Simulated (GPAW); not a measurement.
# SrHfN2 (R-3m): G0W0 on several meshes in GPAW

Wanted: mesh dependence and cost of G0W0 for SrHfN2 (R-3m).

Method: LDA and many-body steps on it, plane waves, in GPAW 26.7.0.

## 1. The structure

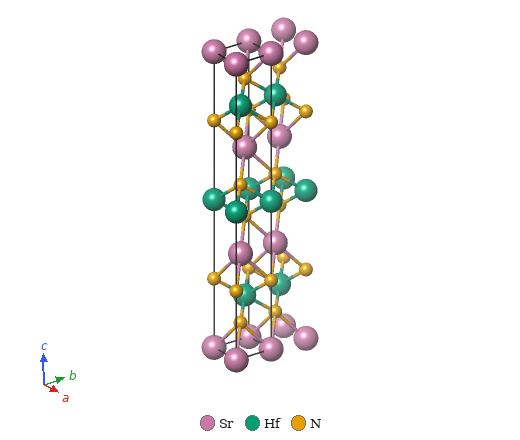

The starting structure, seen slightly off an axis (strontium pink, hafnium teal, nitrogen orange). 1×2×1 cells are drawn. This picture shows the conventional cell, with its axes. Bonds to atoms that aren't drawn are left out. Some periodic images of atoms are drawn too.

Structure file:

```cif
data_structure
_symmetry_space_group_name_H-M 'R-3m:H'
_symmetry_Int_Tables_number 166
_cell_length_a 3.3567
_cell_length_b 3.3567
_cell_length_c 17.7661
_cell_angle_alpha 90.000
_cell_angle_beta 90.000
_cell_angle_gamma 120.000
_cell_volume 173.36
loop_
_atom_site_label
_atom_site_type_symbol
_atom_site_symmetry_multiplicity
_atom_site_Wyckoff_symbol
_atom_site_fract_x
_atom_site_fract_y
_atom_site_fract_z
_atom_site_occupancy
Sr1 Sr 3 a 0.00000 0.00000 0.00000 1
Hf1 Hf 3 b 0.66667 0.33333 0.83333 1
N1 N 6 c 0.33333 0.66667 0.89930 1
```

The cell and positions are those that the Materials Project relaxed with its own functionals (PBE, PBE+U or r2SCAN), kept fixed. Spin-orbit coupling is left out unless a step names it.

## 2. Empty states on the mesh, 4×4×4 mesh, 204 bands

This step: GPAW 26.7.0; DFT, LDA, plane waves, PAW.

The sums over transitions need many empty states on a uniform mesh; this step solves for them.

run.py reads:

```python
import json
import numpy as np
from gpaw.mpi import world
from gpaw import GPAW

calc = GPAW('gs.gpw').fixed_density(kpts={'size': (4, 4, 4), 'gamma': True},
    parallel={'domain': 1, 'band': 1},
    txt='nscf.txt')
calc.diagonalize_full_hamiltonian(nbands=204)
calc.write('full.gpw', mode='all')
res = {}
kpts = calc.get_ibz_k_points()
res['kpts'] = kpts
res['eigenvalues'] = [calc.get_eigenvalues(kpt=k) for k in range(len(kpts))]
res['n_electrons'] = calc.get_number_of_electrons()

if world.rank == 0:
    with open('result.json', 'w') as f:
        json.dump(res, f, default=lambda x: x.tolist())
```

On the command line:

```sh
> mpirun -n 4 gpaw python run.py
```

Numbers of over 12 decimals in the logs are rounded to 6 here.

Log:

```text
Diagonalizing LCAO Hamiltonian
Converting LCAO to pw mode
convergence criteria:
- Maximum integral of absolute [eigenst]ate change: 4e-08 eV^2 / valence electron
maximum number of iterations: 100

SCF iterations
|iter     |     time |      energy | eigst |  dens |
|iter:   1|  |             | +1.06 |       |
|iter:   2|  |             | -0.23 |       |
|iter:   3|  |             | -1.28 |       |
[...]
|iter:  21|  |             | -6.94 |       |
|iter:  22|  |             | -7.20 |       |
|iter:  23|  |             | -7.45c|       |
SCF steps: 23
  __  _  _
 | _ |_)|_||  |
 |__||  | ||/\| - 26.7.0

Input parameters:
  mode=PW(ecut=600.0),
  convergence={'density': 1e-06, 'bands': -3},
  gpts=array([36, 36, 36]),
  kpts=MonkhorstPack(size=(4, 4, 4), gamma=True),
  maxiter=100,
  nbands=24,
  occupations=Occupations(name='fermi-dirac', width=0.001, fixmagmom=False),
  parallel={'domain': 1, 'band': 1},
  xc=XC(name='LDA')
Matrix size: 1955x1955
# Writing to full.gpw (mode='all')
  [... matrices ...]

timing:  # [seconds]
  Total: 29.375  # ━━━━━━━━━━━━━━━━━━━━━━━━━━━━━━━━━━━━━━━━━━━━━━━━━━━━━━━━━━
```

It took 42 s on 4 MPI ranks of Arm Neoverse V2, shared host; peak memory 2.2 GiB.

This step gave:

```
gap                                                           : 0.2486 eV
k of the valence top                                          : 0, 0, 0
k of the conduction bottom                                    : 0.5, 0.5, 0
least direct gap                                              : 0.8151 eV
k points computed                                             : 13
lowest point of the top converged band, above the valence top : 114.8583 eV
```

On this mesh the gap is 0.249 eV.

## 3. 4×4×4

Now the one-shot GW correction: screening in the RPA, then the self-energy of the levels asked for.

This step: G0W0 on LDA, plane waves, PAW.

run.py reads:

```python
import json
import numpy as np
from gpaw.mpi import world
from gpaw.response.g0w0 import G0W0

gw = G0W0('full.gpw',
    filename='gw',
    kpts=[0, 10],
    bands=(14, 18),
    ecut=39,
    nbands=31,
    integrate_gamma='WS',
    ppa=True)
gw.calculate()
res = {mode: {k: v for k, v in r.items() if k != 'sigma_eskwn'}
       for mode, r in gw.all_results.items()}

if world.rank == 0:
    with open('result.json', 'w') as f:
        json.dump(res, f, default=lambda x: x.tolist())
```

On the command line:

```sh
> mpirun -n 4 gpaw python run.py
```

Log:

```text
Using integrator: PointIntegrator
FrequencyGridDescriptor(from 0.000+0.000j to 0.000+27.211j eV, 2 points)
Nonperiodic BCs:  [False False False]
Using integrator: PointIntegrator
FrequencyGridDescriptor(from 0.000+0.000j to 0.000+27.211j eV, 2 points)
Nonperiodic BCs:  [False False False]
  ___  _ _ _
 |   || | | |
 | | || | | |
 |__ ||_____|
 |___|

BZ k-points: Symmetries present (total): 12

  [... matrices ...]
64 k-points: 4 x 4 x 4 Monkhorst-Pack grid + [1/8,1/8,1/8]
13 k-points in the irreducible part of the Brillouin zone
       k-points in crystal coordinates                weights
   0:     0.00000000    0.00000000    0.00000000          1/64
   1:     0.25000000    0.00000000   -0.25000000          6/64
   2:     0.25000000    0.00000000    0.00000000          6/64
   3:     0.25000000    0.25000000   -0.25000000          6/64
   4:     0.25000000    0.25000000    0.00000000          6/64
   5:     0.25000000    0.25000000    0.25000000          2/64
   6:     0.50000000    0.00000000    0.00000000          3/64
   7:     0.50000000    0.25000000   -0.25000000          6/64
   8:     0.50000000    0.25000000    0.00000000         12/64
   9:     0.50000000    0.25000000    0.25000000          6/64
          ...
  12:     0.50000000    0.50000000    0.50000000          1/64

Distributing spins, k-points and bands (1 x 2 x 4) over 4 processes
Number of blocks: 1

Quasi particle states:
k-points (IBZ indices): [0, 10]
Band range: (14, 18)
  [... matrices ...]
Computational parameters:
Plane wave cut-off: 39 eV
Number of bands: 31
Coulomb cutoff: None
Broadening: 0.1 eV

fxc modes: GW
Kernel: RPA
Using Godby-Needs plasmon-pole approximation:
  Fitting energy: i*E0, E0 = 1.000 Hartree
Summing all q:

Calculating screened Coulomb potential
No Coulomb truncation
FrequencyGridDescriptor(from 0.000+0.000j to 0.000+27.211j eV, 2 points)
Removing empty qpoint cache files...

Calculating chi0 body with:
    Ground state adapter containing:
    Number of spins: 1
    Number of kpoints: 64
    Number of irreducible kpoints: 13
    Number of completely occupied states: 16
    Number of partially occupied states: 16
    Occupied states memory: 11.390625 M / cpu

    Linear response parametrization:
    q_c: [0.0, 0.0, 0.0]
    Number of frequency points: 2
    Planewave cutoff: 39.0
    Number of bands: 31
    Number of planewaves: 31
    Broadening (eta): 1e-06
    comm.size: 4
    kncomm.size: 4
    blockcomm.size: 1

    Memory estimate of potentially large arrays:
        chi0_wGG: 0.029327 M / cpu
Integrating chi0 body.

Symmetries of q_c:
    Direct symmetries (Uq -> q): 12
    Indirect symmetries (TUq -> q): 0
In total 12 allowed symmetries.

  [... matrices ...]
13 groups of equivalent kpoints. 79.6875% reduction.

Integral kind: response function
Integrating chi0 head and wings.

Symmetries of q_c:
    Direct symmetries (Uq -> q): 12
    Indirect symmetries (TUq -> q): 0
In total 12 allowed symmetries.

  [... matrices ...]
13 groups of equivalent kpoints. 79.6875% reduction.

Integral kind: response function wings

Calculating chi0 body with:
    Ground state adapter containing:
    Number of spins: 1
    Number of kpoints: 64
    Number of irreducible kpoints: 13
    Number of completely occupied states: 16
    Number of partially occupied states: 16
    Occupied states memory: 11.390625 M / cpu

    Linear response parametrization:
[... the further q-points ...]

Results:
f:      Occupation numbers
eps:     KS-eigenvalues [eV]
vxc:     KS vxc [eV]
exx:     Exact exchange [eV]
sigma:   Self-energies [eV]
dsigma:  Self-energy derivatives
Z:       Renormalization factors
qp:      QP-energies [eV]

k-point 0 (0): (0.000, 0.000, 0.000)                GW
band       f     eps     vxc     exx   sigma  dsigma       Z      qp
                                                                   GW
  14   1.000   8.434 -17.851 -20.676   4.003  -0.279   0.782   9.355
  15   1.000   8.434 -17.851 -20.676   4.003  -0.279   0.782   9.355
  16   0.000  10.706 -13.380  -7.851  -3.368  -0.207   0.828  12.496
  17   0.000  11.365 -16.379 -10.423  -3.449  -0.217   0.822  13.424

k-point 1 (10): (0.500, 0.500, 0.000)                GW
band       f     eps     vxc     exx   sigma  dsigma       Z      qp
                                                                   GW
  14   1.000   7.736 -17.738 -20.941   4.241  -0.282   0.780   8.546
  15   1.000   7.867 -17.643 -20.525   3.972  -0.280   0.781   8.718
  16   0.000   8.682 -12.997  -8.412  -2.710  -0.208   0.828  10.234
  17   0.000  13.236 -17.237 -10.758  -3.670  -0.245   0.804  15.493
```

The job ended after 32 s (4 MPI ranks; peak memory 2.2 GiB).

This step gave:

| Item | Value |
| --- | --- |
| G0W0 gap on the points computed | 0.8794 eV |
| least direct G0W0 gap on the computed points | 1.516 eV |
| Z at the valence top | 0.7817 |
| Z at the conduction bottom | 0.8281 |
| starting gap on the mesh | 0.2486 eV |
| k of the valence top | 0, 0, 0 |
| k of the conduction bottom | 0.5, 0.5, 0 |

The gap on the mesh goes from 0.25 eV to 0.88 eV, a correction of +0.63 eV.

## 4. Empty states on the mesh, 6×6×6 mesh, 41 bands

This step: DFT, LDA, plane waves, PAW.

run.py reads:

```python
import json
import numpy as np
from gpaw.mpi import world
from gpaw import GPAW

calc = GPAW('gs.gpw').fixed_density(kpts={'size': (6, 6, 6), 'gamma': True},
    nbands=47,
    convergence={'bands': 41},
    txt='nscf.txt')
calc.write('full.gpw', mode='all')
res = {}
kpts = calc.get_ibz_k_points()
res['kpts'] = kpts
res['eigenvalues'] = [calc.get_eigenvalues(kpt=k) for k in range(len(kpts))]
res['n_electrons'] = calc.get_number_of_electrons()

if world.rank == 0:
    with open('result.json', 'w') as f:
        json.dump(res, f, default=lambda x: x.tolist())
```

On the command line:

```sh
> mpirun -n 4 gpaw python run.py
```

Log:

```text
Diagonalizing LCAO Hamiltonian
Converting LCAO to pw mode
convergence criteria:
- Maximum integral of absolute [eigenst]ate change: 4e-08 eV^2 / valence electron
maximum number of iterations: 100

SCF iterations
|iter     |     time |      energy | eigst |  dens |
|iter:   1|  |             | +3.29 |       |
|iter:   2|  |             | +1.92 |       |
|iter:   3|  |             | +1.00 |       |
[...]
|iter:  11|  |             | -6.77 |       |
|iter:  12|  |             | -7.32 |       |
|iter:  13|  |             | -7.88c|       |
SCF steps: 13
  __  _  _
 | _ |_)|_||  |
 |__||  | ||/\| - 26.7.0

Input parameters:
  mode=PW(ecut=600.0),
  convergence={'bands': 41},
  gpts=array([36, 36, 36]),
  kpts=MonkhorstPack(size=(6, 6, 6), gamma=True),
  maxiter=100,
  nbands=47,
  occupations=Occupations(name='fermi-dirac', width=0.001, fixmagmom=False),
  parallel={},
  xc=XC(name='LDA')
# Writing to full.gpw (mode='all')
  [... matrices ...]

timing:  # [seconds]
  Total: 0.036  # ━━━━━━━━━━━━━━━━━━━━━━━━━━━━━━━━━━━━━━━━━━━━━━━━━━━━━━━━━━━
```

The job ended after 32 s (4 MPI ranks; peak memory 1.1 GiB).

Numbers from this step:

```yaml
gap: 0.2486 eV
k_of_the_valence_top: 0, 0, 0
k_of_the_conduction_bottom: 0.5, 0.5, 0
least_direct_gap: 0.8151 eV
k_points_computed: 32
lowest_point_of_the_top_converged_band_above_the_valence_top: 23.90 eV
```

On this mesh the gap is 0.249 eV.

## 5. 6×6×6

This step: G0W0 on LDA, plane waves, PAW.

run.py reads:

```python
import json
import numpy as np
from gpaw.mpi import world
from gpaw.response.g0w0 import G0W0

gw = G0W0('full.gpw',
    filename='gw',
    kpts=[0, 28],
    bands=(14, 18),
    ecut=39,
    nbands=31,
    integrate_gamma='WS',
    ppa=True)
gw.calculate()
res = {mode: {k: v for k, v in r.items() if k != 'sigma_eskwn'}
       for mode, r in gw.all_results.items()}

if world.rank == 0:
    with open('result.json', 'w') as f:
        json.dump(res, f, default=lambda x: x.tolist())
```

On the command line:

```sh
> mpirun -n 4 gpaw python run.py
```

Log:

```text
Using integrator: PointIntegrator
FrequencyGridDescriptor(from 0.000+0.000j to 0.000+27.211j eV, 2 points)
Nonperiodic BCs:  [False False False]
Using integrator: PointIntegrator
FrequencyGridDescriptor(from 0.000+0.000j to 0.000+27.211j eV, 2 points)
Nonperiodic BCs:  [False False False]
  ___  _ _ _
 |   || | | |
 | | || | | |
 |__ ||_____|
 |___|

BZ k-points: Symmetries present (total): 12

  [... matrices ...]
216 k-points: 6 x 6 x 6 Monkhorst-Pack grid + [1/12,1/12,1/12]
32 k-points in the irreducible part of the Brillouin zone
       k-points in crystal coordinates                weights
   0:     0.00000000    0.00000000    0.00000000          1/216
   1:     0.16666667    0.00000000   -0.16666667          6/216
   2:     0.16666667    0.00000000    0.00000000          6/216
[...]
9:     0.33333333    0.00000000    0.00000000          6/216
          ...
  31:     0.50000000    0.50000000    0.50000000          1/216

Distributing spins, k-points and bands (1 x 2 x 4) over 4 processes
Number of blocks: 1

Quasi particle states:
k-points (IBZ indices): [0, 28]
Band range: (14, 18)
  [... matrices ...]
Computational parameters:
Plane wave cut-off: 39 eV
Number of bands: 31
Coulomb cutoff: None
Broadening: 0.1 eV

fxc modes: GW
Kernel: RPA
Using Godby-Needs plasmon-pole approximation:
  Fitting energy: i*E0, E0 = 1.000 Hartree
Summing all q:

Calculating screened Coulomb potential
No Coulomb truncation
FrequencyGridDescriptor(from 0.000+0.000j to 0.000+27.211j eV, 2 points)
Removing empty qpoint cache files...

Calculating chi0 body with:
    Ground state adapter containing:
    Number of spins: 1
    Number of kpoints: 216
    Number of irreducible kpoints: 32
    Number of completely occupied states: 16
[...]
Number of frequency points: 2
    Planewave cutoff: 39.0
    Number of bands: 31
    Number of planewaves: 31
    Broadening (eta): 1e-06
    comm.size: 4
    kncomm.size: 4
    blockcomm.size: 1

    Memory estimate of potentially large arrays:
        chi0_wGG: 0.029327 M / cpu
Integrating chi0 body.

Symmetries of q_c:
    Direct symmetries (Uq -> q): 12
    Indirect symmetries (TUq -> q): 0
In total 12 allowed symmetries.

  [... matrices ...]
32 groups of equivalent kpoints. 85.185185% reduction.

Integral kind: response function
Integrating chi0 head and wings.

Symmetries of q_c:
    Direct symmetries (Uq -> q): 12
    Indirect symmetries (TUq -> q): 0
In total 12 allowed symmetries.

  [... matrices ...]
32 groups of equivalent kpoints. 85.185185% reduction.

Integral kind: response function wings

Calculating chi0 body with:
    Ground state adapter containing:
    Number of spins: 1
    Number of kpoints: 216
    Number of irreducible kpoints: 32
    Number of completely occupied states: 16
    Number of partially occupied states: 16
[... the further q-points ...]

Results:
f:      Occupation numbers
eps:     KS-eigenvalues [eV]
vxc:     KS vxc [eV]
exx:     Exact exchange [eV]
sigma:   Self-energies [eV]
dsigma:  Self-energy derivatives
Z:       Renormalization factors
qp:      QP-energies [eV]

k-point 0 (0): (0.000, 0.000, 0.000)                GW
band       f     eps     vxc     exx   sigma  dsigma       Z      qp
                                                                   GW
  14   1.000   8.434 -17.851 -20.515   3.858  -0.278   0.782   9.368
  15   1.000   8.434 -17.851 -20.515   3.859  -0.278   0.782   9.368
  16   0.000  10.706 -13.380  -7.879  -3.300  -0.204   0.830  12.534
[...]
k-point 1 (28): (0.500, 0.500, 0.000)                GW
band       f     eps     vxc     exx   sigma  dsigma       Z      qp
                                                                   GW
[...]
16   0.000   8.682 -12.997  -8.554  -2.562  -0.205   0.830  10.243
  17   0.000  13.236 -17.237 -10.769  -3.650  -0.242   0.805  15.504
```

The job ended after 3.6 min (4 MPI ranks; peak memory 3.9 GiB).

Numbers from this step:

| Property | Result |
| --- | --- |
| G0W0 gap on the points computed | 0.8751 eV |
| least direct G0W0 gap on the computed points | 1.526 eV |
| Z at the valence top | 0.7824 |
| Z at the conduction bottom | 0.8296 |
| starting gap on the mesh | 0.2486 eV |
| k of the valence top | 0, 0, 0 |
| k of the conduction bottom | 0.5, 0.5, 0 |

Against G0W0 in GPAW (4×4×4 mesh, 31 bands, screening to 39 eV, Godby-Needs plasmon pole), the gap moves by −0.004 eV.

## 6. The runs together

Times are wall times on 4 MPI ranks of Arm Neoverse V2, shared host, good to a factor of about two.

| run | mesh | bands | screening cutoff (eV) | DFT gap (eV) | gap on the mesh (eV) | direct (eV) | time |
| --- | --- | --- | --- | --- | --- | --- | --- |
| 4×4×4 | 4×4×4 | 31 | 39 | 0.249 | 0.879 | 1.516 | 32 s |
| 6×6×6 | 6×6×6 | 31 | 39 | 0.249 | 0.875 | 1.526 | 3.6 min |

## 7. Outcome

| Quantity | Value |
| --- | --- |
| 4×4×4 | 0.879 eV |
| 6×6×6 | 0.875 eV |
| known limits | not at the basis limit; no spin-orbit coupling |

**Reading.** 6×6×6: −0.004 eV against 4×4×4. Bands and cutoff are finite, so the gap is not at the basis limit. The miss can reach some tenths of an eV and take either sign; the mesh is an error of its own. These stock PAW sets were not made for GW; the filled d or f shell of Hf lies in the frozen core, which bears on start and correction. In the G0W0 runs levels were corrected at 2 k points alone, so a gap called «on the mesh» is the least over those, and an edge elsewhere would be missed. Mesh or cutoff lie under what a gap needs, so these runs test behaviour and cost; their gaps are not to be quoted. The many-body steps are scalar-relativistic: spin-orbit coupling is not in them.

[Paths, hosts, dates, memory and timing lines, banners, echoed tables and standing remarks are left out of the program output.]

[Logs are printed without paths, hosts, clocks, repeated set-up lines and the standing remarks that a program may print on its own settings, such as how far it seeks lower states.]

[Runs of the session that timed out or met a known fault of the program may be left out.]

[Hosts, paths, dates, database ids (printed as entryN), source tags and the programs' standing remarks are cut or masked in the printed files.]
